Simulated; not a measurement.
# X-ray emission from the valence band of SnSe₂

SnSe₂, trigonal, space group P3̄m1 (No. 164), a = 3.811 Å and c = 6.136 Å. A PBEsol calculation by the program (a plane-wave cutoff of 420 eV and 12 × 12 × 6 k-points); the density of states was taken on 12 × 12 × 8 k-points. Each emission line was made from the density of states around the emitting atom, broadened by 0.3 eV (Gaussian, full width) and by the core hole's lifetime, without transition matrix elements; energies count from the valence-band top, not from the core level.

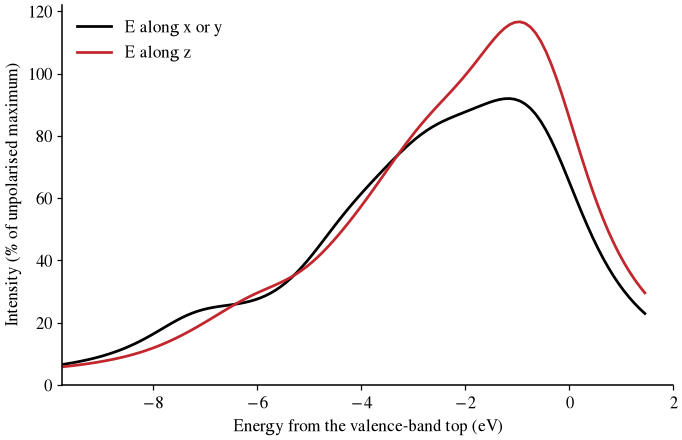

Peaks of over 60 % of a curve's maximum lie at −1.1 eV with E along x or y; −0.9 eV with E along z. The Se K-beta valence line shows p states of Se, and light polarised along an axis picks the p orbitals that point along it. The difference between the curves is the anisotropy of these orbitals in the crystal.

Spin–orbit coupling is left out; with Se and Sn it would split and shift some states.

Measured cost: 7.8 s on 4 threads of Arm Neoverse V2, shared host (SCF and DOS, PBEsol, SnSe2, 3 atoms, k-mesh 12×12×6, cutoff 420 eV, dense mesh 12×12×8).
